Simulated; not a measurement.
# SiNH₄ (doublet): B3LYP, r2SCAN0, wB97M-V over a scan of the distance N1–H4 along a hydrogen transfer, cc-pVDZ

Aim: run SiNH₄ (doublet) with these functionals over a scan of the distance N1–H4 along a hydrogen transfer, and hold them against the top wave-function level at the same points.

The runs use an electronic-structure code, Gaussian basis; cc-pVDZ, all electrons in the functionals.

Plan: B3LYP, r2SCAN0, wB97M-V, at 0.942 Å; 1.012 Å; 1.109 Å; 1.205 Å; 1.302 Å; 1.398 Å; 1.494 Å; 1.591 Å; 1.687 Å.

8 further runs of the same task are left out: 6 that didn't finish, 2 set aside as unsound or not needed.

## (1) What is computed

The geometry derives from fragments relaxed apart (PBE0/def2-TZVP) and kept rigid, so it is no stationary point. A hydrogen atom is moved between rigid fragments.

6 atoms, charge 0, spin multiplicity 2.

Atoms are counted from 1 here; the program's logs count them from 0.

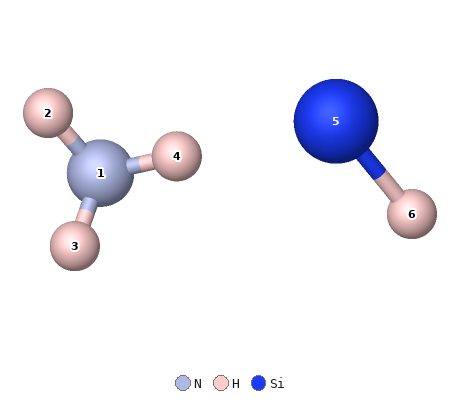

The structure; nitrogen light blue, hydrogen pink, silicon blue; atoms are numbered from 1 in the order of the file.

No dispersion term is added; wB97M-V holds VV10 nonlocal correlation. B3LYP takes the VWN-RPA correlation.

The geometry shown and the zero of energy belong to the point 1.012 Å. The yardstick, UCCSDT(Q), and other wave-function levels (R restricted, U unrestricted, valence and pair active spaces) come from earlier runs.

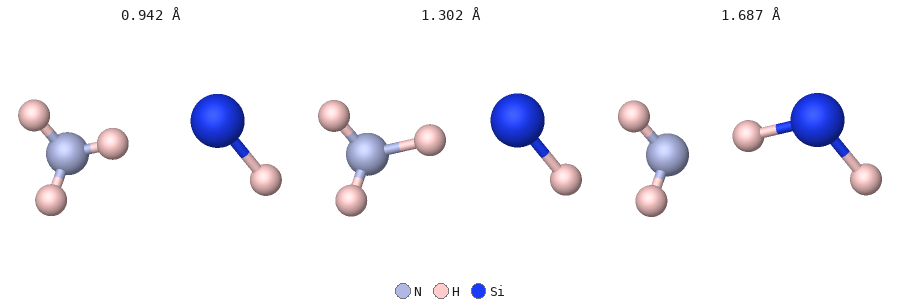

Three points of the scan; sticks are drawn by distance.

## (2) B3LYP, 0.942 Å

Contents of in.yaml:

```yaml
crystal:
  periodic: [false, false, false]
  atoms:
    - {symbol: N, position_ang: [-1.988662, 0.019973, -0.019236]}
    - {symbol: H, position_ang: [-2.285942, 0.987807, -0.019236]}
    - {symbol: H, position_ang: [-2.285941, -0.382326, 0.861023]}
    - {symbol: H, position_ang: [-1.046662, 0.019973, -0.019236]}
    - {symbol: Si, position_ang: [1.138338, 0.019973, -0.019236]}
    - {symbol: H, position_ang: [1.534772, -1.459540, -0.019236]}
basis:
  gaussian: {orbitals: cc-pVDZ}
magnetization: {spin_polarized: true, initial_magnetization: 1}
hamiltonian: {xc: {name: B3LYP}}
```

Command:

```console
$ dft run in.yaml --threads 1 --pin off --events-out ev --progress --plain --max-ram 2393MiB
```

The log of the run, cut to the lines that bear on the results:

```text
Functional definition: B3LYP
  name "B3LYP"
  cite "Stephens, Devlin, Chabalowski & Frisch, J. Phys. Chem. 98, 11623 (1994) doi:10.1021/j100096a001"
  cite "Becke, Phys. Rev. A 38, 3098 (1988) doi:10.1103/PhysRevA.38.3098"
  cite "Lee, Yang & Parr, Phys. Rev. B 37, 785 (1988) doi:10.1103/PhysRevB.37.785"
  cite "Vosko, Wilk & Nusair, Can. J. Phys. 58, 1200 (1980) doi:10.1139/p80-159"
[...]
493 factors; integrals over basis functions are off by at most 1.3e-3 eV
[...]
mean field -9430.09441937 eV, -346.5495779641 hartree, gradient 9.6e-6 eV, S^2 0.754145; 5 other end points of the search recorded, 0 dependent functions left out
reference -9430.09463938 eV, -346.5495860495 hartree; 13, 12 occupied and 39, 40 virtual orbitals, 493 factors
Total energy: -9430.09463938 eV, -346.5495860495 hartree
```

It took 4.9 s on 1 thread of Arm Neoverse V1, shared host.

From the report: ⟨S²⟩ of the determinant 0.754 (pure doublet: 0.75).

## (3) B3LYP, 1.012 Å

Contents of in.yaml:

```yaml
crystal:
  periodic: [false, false, false]
  atoms:
    - {symbol: N, position_ang: [-1.990202, 0.019973, -0.019236]}
    - {symbol: H, position_ang: [-2.287482, 0.987807, -0.019236]}
    - {symbol: H, position_ang: [-2.287481, -0.382326, 0.861023]}
    - {symbol: H, position_ang: [-0.977741, 0.019973, -0.019236]}
    - {symbol: Si, position_ang: [1.136798, 0.019973, -0.019236]}
    - {symbol: H, position_ang: [1.533233, -1.459540, -0.019236]}
basis:
  gaussian: {orbitals: cc-pVDZ}
magnetization: {spin_polarized: true, initial_magnetization: 1}
hamiltonian: {xc: {name: B3LYP}}
```

The command is unchanged.

The log of the run, cut to the lines that bear on the results:

```text
Functional definition: B3LYP
  name "B3LYP"
  cite "Stephens, Devlin, Chabalowski & Frisch, J. Phys. Chem. 98, 11623 (1994) doi:10.1021/j100096a001"
  cite "Becke, Phys. Rev. A 38, 3098 (1988) doi:10.1103/PhysRevA.38.3098"
  cite "Lee, Yang & Parr, Phys. Rev. B 37, 785 (1988) doi:10.1103/PhysRevB.37.785"
  cite "Vosko, Wilk & Nusair, Can. J. Phys. 58, 1200 (1980) doi:10.1139/p80-159"
[...]
493 factors; integrals over basis functions are off by at most 1.3e-3 eV
[...]
mean field -9430.25083230 eV, -346.5553260333 hartree, gradient 9.9e-6 eV, S^2 0.754192; 5 other end points of the search recorded, 0 dependent functions left out
reference -9430.25105168 eV, -346.5553340954 hartree; 13, 12 occupied and 39, 40 virtual orbitals, 493 factors
Total energy: -9430.25105168 eV, -346.5553340954 hartree
```

Run time: 4.7 s. Hardware: 1 thread of Arm Neoverse V1, shared host.

From the report: ⟨S²⟩ of the determinant 0.754 (pure doublet: 0.75).

## (4) B3LYP, 1.109 Å

Contents of in.yaml:

```yaml
crystal:
  periodic: [false, false, false]
  atoms:
    - {symbol: N, position_ang: [-1.992311, 0.019973, -0.019236]}
    - {symbol: H, position_ang: [-2.289591, 0.987807, -0.019236]}
    - {symbol: H, position_ang: [-2.289591, -0.382326, 0.861023]}
    - {symbol: H, position_ang: [-0.883311, 0.019973, -0.019236]}
    - {symbol: Si, position_ang: [1.134689, 0.019973, -0.019236]}
    - {symbol: H, position_ang: [1.531123, -1.459540, -0.019236]}
basis:
  gaussian: {orbitals: cc-pVDZ}
magnetization: {spin_polarized: true, initial_magnetization: 1}
hamiltonian: {xc: {name: B3LYP}}
```

Same command.

The log of the run, cut to the lines that bear on the results:

```text
Functional definition: B3LYP
  name "B3LYP"
  cite "Stephens, Devlin, Chabalowski & Frisch, J. Phys. Chem. 98, 11623 (1994) doi:10.1021/j100096a001"
  cite "Becke, Phys. Rev. A 38, 3098 (1988) doi:10.1103/PhysRevA.38.3098"
  cite "Lee, Yang & Parr, Phys. Rev. B 37, 785 (1988) doi:10.1103/PhysRevB.37.785"
  cite "Vosko, Wilk & Nusair, Can. J. Phys. 58, 1200 (1980) doi:10.1139/p80-159"
[...]
494 factors; integrals over basis functions are off by at most 1.3e-3 eV
[...]
mean field -9430.12107630 eV, -346.5505575884 hartree, gradient 4.1e-6 eV, S^2 0.754371; 5 other end points of the search recorded, 0 dependent functions left out
reference -9430.12129474 eV, -346.5505656158 hartree; 13, 12 occupied and 39, 40 virtual orbitals, 494 factors
Total energy: -9430.12129474 eV, -346.5505656158 hartree
```

It took 4.7 s on 1 thread of Arm Neoverse V1, shared host.

From the report: ⟨S²⟩ of the determinant 0.754 (pure doublet: 0.75).

From 1.012 Å: +0.130 eV.

## (5) B3LYP, 1.205 Å

Contents of in.yaml:

```yaml
crystal:
  periodic: [false, false, false]
  atoms:
    - {symbol: N, position_ang: [-1.994409, 0.019973, -0.019236]}
    - {symbol: H, position_ang: [-2.291689, 0.987807, -0.019236]}
    - {symbol: H, position_ang: [-2.291688, -0.382326, 0.861023]}
    - {symbol: H, position_ang: [-0.789409, 0.019973, -0.019236]}
    - {symbol: Si, position_ang: [1.132591, 0.019973, -0.019236]}
    - {symbol: H, position_ang: [1.529025, -1.459540, -0.019236]}
basis:
  gaussian: {orbitals: cc-pVDZ}
magnetization: {spin_polarized: true, initial_magnetization: 1}
hamiltonian: {xc: {name: B3LYP}}
```

The command is unchanged.

The log of the run, cut to the lines that bear on the results:

```text
Functional definition: B3LYP
  name "B3LYP"
  cite "Stephens, Devlin, Chabalowski & Frisch, J. Phys. Chem. 98, 11623 (1994) doi:10.1021/j100096a001"
  cite "Becke, Phys. Rev. A 38, 3098 (1988) doi:10.1103/PhysRevA.38.3098"
  cite "Lee, Yang & Parr, Phys. Rev. B 37, 785 (1988) doi:10.1103/PhysRevB.37.785"
  cite "Vosko, Wilk & Nusair, Can. J. Phys. 58, 1200 (1980) doi:10.1139/p80-159"
[...]
495 factors; integrals over basis functions are off by at most 1.5e-3 eV
[...]
mean field -9429.78550307 eV, -346.5382254996 hartree, gradient 9.4e-6 eV, S^2 0.754648; 5 other end points of the search recorded, 0 dependent functions left out
reference -9429.78572057 eV, -346.5382334927 hartree; 13, 12 occupied and 39, 40 virtual orbitals, 495 factors
Total energy: -9429.78572057 eV, -346.5382334927 hartree
```

It took 4.8 s on 1 thread of Arm Neoverse V1, shared host.

From the report: ⟨S²⟩ of the determinant 0.755 (pure doublet: 0.75).

From 1.012 Å: +0.465 eV.

## (6) B3LYP, 1.302 Å

Contents of in.yaml:

```yaml
crystal:
  periodic: [false, false, false]
  atoms:
    - {symbol: N, position_ang: [-1.996529, 0.019973, -0.019236]}
    - {symbol: H, position_ang: [-2.293809, 0.987807, -0.019236]}
    - {symbol: H, position_ang: [-2.293808, -0.382326, 0.861023]}
    - {symbol: H, position_ang: [-0.694529, 0.019973, -0.019236]}
    - {symbol: Si, position_ang: [1.130471, 0.019973, -0.019236]}
    - {symbol: H, position_ang: [1.526905, -1.459540, -0.019236]}
basis:
  gaussian: {orbitals: cc-pVDZ}
magnetization: {spin_polarized: true, initial_magnetization: 1}
hamiltonian: {xc: {name: B3LYP}}
```

Same command.

The log of the run, cut to the lines that bear on the results:

```text
Functional definition: B3LYP
  name "B3LYP"
  cite "Stephens, Devlin, Chabalowski & Frisch, J. Phys. Chem. 98, 11623 (1994) doi:10.1021/j100096a001"
  cite "Becke, Phys. Rev. A 38, 3098 (1988) doi:10.1103/PhysRevA.38.3098"
  cite "Lee, Yang & Parr, Phys. Rev. B 37, 785 (1988) doi:10.1103/PhysRevB.37.785"
  cite "Vosko, Wilk & Nusair, Can. J. Phys. 58, 1200 (1980) doi:10.1139/p80-159"
[...]
494 factors; integrals over basis functions are off by at most 1.6e-3 eV
[...]
mean field -9429.39758190 eV, -346.5239696596 hartree, gradient 9.5e-6 eV, S^2 0.765252; 5 other end points of the search recorded, 0 dependent functions left out
reference -9429.39780140 eV, -346.5239777260 hartree; 13, 12 occupied and 39, 40 virtual orbitals, 494 factors
Total energy: -9429.39780140 eV, -346.5239777260 hartree
```

Wall time 6.5 s (1 thread of Arm Neoverse V1, shared host).

From the report: ⟨S²⟩ of the determinant 0.765 (pure doublet: 0.75).

From 1.012 Å: +0.853 eV.

## (7) B3LYP, 1.398 Å

Contents of in.yaml:

```yaml
crystal:
  periodic: [false, false, false]
  atoms:
    - {symbol: N, position_ang: [-1.998627, 0.019973, -0.019236]}
    - {symbol: H, position_ang: [-2.295907, 0.987807, -0.019236]}
    - {symbol: H, position_ang: [-2.295906, -0.382326, 0.861023]}
    - {symbol: H, position_ang: [-0.600627, 0.019973, -0.019236]}
    - {symbol: Si, position_ang: [1.128373, 0.019973, -0.019236]}
    - {symbol: H, position_ang: [1.524807, -1.459540, -0.019236]}
basis:
  gaussian: {orbitals: cc-pVDZ}
magnetization: {spin_polarized: true, initial_magnetization: 1}
hamiltonian: {xc: {name: B3LYP}}
```

Launched as before.

The log of the run, cut to the lines that bear on the results:

```text
Functional definition: B3LYP
  name "B3LYP"
  cite "Stephens, Devlin, Chabalowski & Frisch, J. Phys. Chem. 98, 11623 (1994) doi:10.1021/j100096a001"
  cite "Becke, Phys. Rev. A 38, 3098 (1988) doi:10.1103/PhysRevA.38.3098"
  cite "Lee, Yang & Parr, Phys. Rev. B 37, 785 (1988) doi:10.1103/PhysRevB.37.785"
  cite "Vosko, Wilk & Nusair, Can. J. Phys. 58, 1200 (1980) doi:10.1139/p80-159"
[...]
494 factors; integrals over basis functions are off by at most 1.5e-3 eV
[...]
mean field -9429.10344148 eV, -346.5131601987 hartree, gradient 5.0e-6 eV, S^2 0.809053; 5 other end points of the search recorded, 0 dependent functions left out
reference -9429.10366147 eV, -346.5131682832 hartree; 13, 12 occupied and 39, 40 virtual orbitals, 494 factors
Total energy: -9429.10366147 eV, -346.5131682832 hartree
```

Run time: 4.6 s. Hardware: 1 thread of Arm Neoverse V1, shared host.

From the report: ⟨S²⟩ of the determinant 0.809 (pure doublet: 0.75).

From 1.012 Å: +1.147 eV.

## (8) B3LYP, 1.494 Å

Contents of in.yaml:

```yaml
crystal:
  periodic: [false, false, false]
  atoms:
    - {symbol: N, position_ang: [-2.000725, 0.019973, -0.019236]}
    - {symbol: H, position_ang: [-2.298005, 0.987807, -0.019236]}
    - {symbol: H, position_ang: [-2.298004, -0.382326, 0.861023]}
    - {symbol: H, position_ang: [-0.506725, 0.019973, -0.019236]}
    - {symbol: Si, position_ang: [1.126275, 0.019973, -0.019236]}
    - {symbol: H, position_ang: [1.522710, -1.459540, -0.019236]}
basis:
  gaussian: {orbitals: cc-pVDZ}
magnetization: {spin_polarized: true, initial_magnetization: 1}
hamiltonian: {xc: {name: B3LYP}}
```

Launched as before.

The log of the run, cut to the lines that bear on the results:

```text
Functional definition: B3LYP
  name "B3LYP"
  cite "Stephens, Devlin, Chabalowski & Frisch, J. Phys. Chem. 98, 11623 (1994) doi:10.1021/j100096a001"
  cite "Becke, Phys. Rev. A 38, 3098 (1988) doi:10.1103/PhysRevA.38.3098"
  cite "Lee, Yang & Parr, Phys. Rev. B 37, 785 (1988) doi:10.1103/PhysRevB.37.785"
  cite "Vosko, Wilk & Nusair, Can. J. Phys. 58, 1200 (1980) doi:10.1139/p80-159"
[...]
497 factors; integrals over basis functions are off by at most 1.4e-3 eV
[...]
mean field -9428.91540297 eV, -346.5062499108 hartree, gradient 8.5e-6 eV, S^2 0.840628; 4 other end points of the search recorded, 0 dependent functions left out
reference -9428.91562293 eV, -346.5062579940 hartree; 13, 12 occupied and 39, 40 virtual orbitals, 497 factors
Total energy: -9428.91562293 eV, -346.5062579940 hartree
```

Wall time 3.5 s (1 thread of Arm Neoverse V1, shared host).

From the report: ⟨S²⟩ of the determinant 0.841 (pure doublet: 0.75).

From 1.012 Å: +1.335 eV.

## (9) B3LYP, 1.591 Å

Contents of in.yaml:

```yaml
crystal:
  periodic: [false, false, false]
  atoms:
    - {symbol: N, position_ang: [-2.002845, 0.019973, -0.019236]}
    - {symbol: H, position_ang: [-2.300124, 0.987807, -0.019236]}
    - {symbol: H, position_ang: [-2.300124, -0.382326, 0.861023]}
    - {symbol: H, position_ang: [-0.411845, 0.019973, -0.019236]}
    - {symbol: Si, position_ang: [1.124155, 0.019973, -0.019236]}
    - {symbol: H, position_ang: [1.520590, -1.459540, -0.019236]}
basis:
  gaussian: {orbitals: cc-pVDZ}
magnetization: {spin_polarized: true, initial_magnetization: 1}
hamiltonian: {xc: {name: B3LYP}}
```

The command is unchanged.

The log of the run, cut to the lines that bear on the results:

```text
Functional definition: B3LYP
  name "B3LYP"
  cite "Stephens, Devlin, Chabalowski & Frisch, J. Phys. Chem. 98, 11623 (1994) doi:10.1021/j100096a001"
  cite "Becke, Phys. Rev. A 38, 3098 (1988) doi:10.1103/PhysRevA.38.3098"
  cite "Lee, Yang & Parr, Phys. Rev. B 37, 785 (1988) doi:10.1103/PhysRevB.37.785"
  cite "Vosko, Wilk & Nusair, Can. J. Phys. 58, 1200 (1980) doi:10.1139/p80-159"
[...]
497 factors; integrals over basis functions are off by at most 1.2e-3 eV
[...]
mean field -9428.77868054 eV, -346.5012254541 hartree, gradient 1.5e-5 eV, S^2 0.870751; 2 other end points of the search recorded, 0 dependent functions left out
reference -9428.77890086 eV, -346.5012335506 hartree; 13, 12 occupied and 39, 40 virtual orbitals, 497 factors
Total energy: -9428.77890086 eV, -346.5012335506 hartree
```

It took 2.5 s on 1 thread of Arm Neoverse V1, shared host.

From the report: ⟨S²⟩ of the determinant 0.871 (pure doublet: 0.75).

From 1.012 Å: +1.472 eV.

## (10) B3LYP, 1.687 Å

Contents of in.yaml:

```yaml
crystal:
  periodic: [false, false, false]
  atoms:
    - {symbol: N, position_ang: [-2.004942, 0.019973, -0.019236]}
    - {symbol: H, position_ang: [-2.302222, 0.987807, -0.019236]}
    - {symbol: H, position_ang: [-2.302222, -0.382326, 0.861023]}
    - {symbol: H, position_ang: [-0.317942, 0.019973, -0.019236]}
    - {symbol: Si, position_ang: [1.122058, 0.019973, -0.019236]}
    - {symbol: H, position_ang: [1.518492, -1.459540, -0.019236]}
basis:
  gaussian: {orbitals: cc-pVDZ}
magnetization: {spin_polarized: true, initial_magnetization: 1}
hamiltonian: {xc: {name: B3LYP}}
```

The command is unchanged.

The log of the run, cut to the lines that bear on the results:

```text
Functional definition: B3LYP
  name "B3LYP"
  cite "Stephens, Devlin, Chabalowski & Frisch, J. Phys. Chem. 98, 11623 (1994) doi:10.1021/j100096a001"
  cite "Becke, Phys. Rev. A 38, 3098 (1988) doi:10.1103/PhysRevA.38.3098"
  cite "Lee, Yang & Parr, Phys. Rev. B 37, 785 (1988) doi:10.1103/PhysRevB.37.785"
  cite "Vosko, Wilk & Nusair, Can. J. Phys. 58, 1200 (1980) doi:10.1139/p80-159"
[...]
496 factors; integrals over basis functions are off by at most 1.3e-3 eV
[...]
mean field -9428.60794527 eV, -346.4949510488 hartree, gradient 1.3e-5 eV, S^2 0.898905; 2 other end points of the search recorded, 0 dependent functions left out
reference -9428.60816581 eV, -346.4949591533 hartree; 13, 12 occupied and 39, 40 virtual orbitals, 496 factors
Total energy: -9428.60816581 eV, -346.4949591533 hartree
```

Wall time 2.6 s (1 thread of Arm Neoverse V1, shared host).

From the report: ⟨S²⟩ of the determinant 0.899 (pure doublet: 0.75).

From 1.012 Å: +1.643 eV.

## (11) r2SCAN0, 0.942 Å

Contents of in.yaml:

```yaml
crystal:
  periodic: [false, false, false]
  atoms:
    - {symbol: N, position_ang: [-1.988662, 0.019973, -0.019236]}
    - {symbol: H, position_ang: [-2.285942, 0.987807, -0.019236]}
    - {symbol: H, position_ang: [-2.285941, -0.382326, 0.861023]}
    - {symbol: H, position_ang: [-1.046662, 0.019973, -0.019236]}
    - {symbol: Si, position_ang: [1.138338, 0.019973, -0.019236]}
    - {symbol: H, position_ang: [1.534772, -1.459540, -0.019236]}
basis:
  gaussian: {orbitals: cc-pVDZ}
magnetization: {spin_polarized: true, initial_magnetization: 1}
hamiltonian: {xc: {name: r2SCAN0}}
```

The command is unchanged.

The log of the run, cut to the lines that bear on the results:

```text
Functional definition: r2SCAN0
  name "r2SCAN0"
  cite "Bursch, Neugebauer, Ehlert & Grimme, J. Chem. Phys. 156, 134105 (2022) doi:10.1063/5.0086040"
  cite "Furness, Kaplan, Ning, Perdew & Sun, J. Phys. Chem. Lett. 11, 8208 (2020) doi:10.1021/acs.jpclett.0c02405"
  cite "Furness, Kaplan, Ning, Perdew & Sun, J. Phys. Chem. Lett. 11, 9248 (2020) doi:10.1021/acs.jpclett.0c03077"
  parent r2scan
[...]
493 factors; integrals over basis functions are off by at most 1.3e-3 eV
[...]
mean field -9427.44312589 eV, -346.4521447259 hartree, gradient 9.0e-6 eV, S^2 0.759059; 4 other end points of the search recorded, 0 dependent functions left out
reference -9427.44313396 eV, -346.4521450227 hartree; 13, 12 occupied and 39, 40 virtual orbitals, 493 factors
Total energy: -9427.44313396 eV, -346.4521450227 hartree
```

Run time: 8.5 s. Hardware: 1 thread of Arm Neoverse V1, shared host.

From the report: ⟨S²⟩ of the determinant 0.759 (pure doublet: 0.75).

## (12) r2SCAN0, 1.012 Å

Contents of in.yaml:

```yaml
crystal:
  periodic: [false, false, false]
  atoms:
    - {symbol: N, position_ang: [-1.990202, 0.019973, -0.019236]}
    - {symbol: H, position_ang: [-2.287482, 0.987807, -0.019236]}
    - {symbol: H, position_ang: [-2.287481, -0.382326, 0.861023]}
    - {symbol: H, position_ang: [-0.977741, 0.019973, -0.019236]}
    - {symbol: Si, position_ang: [1.136798, 0.019973, -0.019236]}
    - {symbol: H, position_ang: [1.533233, -1.459540, -0.019236]}
basis:
  gaussian: {orbitals: cc-pVDZ}
magnetization: {spin_polarized: true, initial_magnetization: 1}
hamiltonian: {xc: {name: r2SCAN0}}
```

Launched as before.

The log of the run, cut to the lines that bear on the results:

```text
Functional definition: r2SCAN0
  name "r2SCAN0"
  cite "Bursch, Neugebauer, Ehlert & Grimme, J. Chem. Phys. 156, 134105 (2022) doi:10.1063/5.0086040"
  cite "Furness, Kaplan, Ning, Perdew & Sun, J. Phys. Chem. Lett. 11, 8208 (2020) doi:10.1021/acs.jpclett.0c02405"
  cite "Furness, Kaplan, Ning, Perdew & Sun, J. Phys. Chem. Lett. 11, 9248 (2020) doi:10.1021/acs.jpclett.0c03077"
  parent r2scan
[...]
493 factors; integrals over basis functions are off by at most 1.3e-3 eV
[...]
mean field -9427.58269787 eV, -346.4572739017 hartree, gradient 8.2e-6 eV, S^2 0.759087; 4 other end points of the search recorded, 0 dependent functions left out
reference -9427.58270594 eV, -346.4572741981 hartree; 13, 12 occupied and 39, 40 virtual orbitals, 493 factors
Total energy: -9427.58270594 eV, -346.4572741981 hartree
```

Wall time 8.5 s (1 thread of Arm Neoverse V1, shared host).

From the report: ⟨S²⟩ of the determinant 0.759 (pure doublet: 0.75).

## (13) r2SCAN0, 1.109 Å

Contents of in.yaml:

```yaml
crystal:
  periodic: [false, false, false]
  atoms:
    - {symbol: N, position_ang: [-1.992311, 0.019973, -0.019236]}
    - {symbol: H, position_ang: [-2.289591, 0.987807, -0.019236]}
    - {symbol: H, position_ang: [-2.289591, -0.382326, 0.861023]}
    - {symbol: H, position_ang: [-0.883311, 0.019973, -0.019236]}
    - {symbol: Si, position_ang: [1.134689, 0.019973, -0.019236]}
    - {symbol: H, position_ang: [1.531123, -1.459540, -0.019236]}
basis:
  gaussian: {orbitals: cc-pVDZ}
magnetization: {spin_polarized: true, initial_magnetization: 1}
hamiltonian: {xc: {name: r2SCAN0}}
```

Launched as before.

The log of the run, cut to the lines that bear on the results:

```text
Functional definition: r2SCAN0
  name "r2SCAN0"
  cite "Bursch, Neugebauer, Ehlert & Grimme, J. Chem. Phys. 156, 134105 (2022) doi:10.1063/5.0086040"
  cite "Furness, Kaplan, Ning, Perdew & Sun, J. Phys. Chem. Lett. 11, 8208 (2020) doi:10.1021/acs.jpclett.0c02405"
  cite "Furness, Kaplan, Ning, Perdew & Sun, J. Phys. Chem. Lett. 11, 9248 (2020) doi:10.1021/acs.jpclett.0c03077"
  parent r2scan
[...]
494 factors; integrals over basis functions are off by at most 1.3e-3 eV
[...]
mean field -9427.42804318 eV, -346.4515904465 hartree, gradient 9.7e-6 eV, S^2 0.759416; 4 other end points of the search recorded, 0 dependent functions left out
reference -9427.42805123 eV, -346.4515907423 hartree; 13, 12 occupied and 39, 40 virtual orbitals, 494 factors
Total energy: -9427.42805123 eV, -346.4515907423 hartree
```

Run time: 8.5 s. Hardware: 1 thread of Arm Neoverse V1, shared host.

From the report: ⟨S²⟩ of the determinant 0.759 (pure doublet: 0.75).

From 1.012 Å: +0.155 eV.

(Part 1 of 3 ends here.)
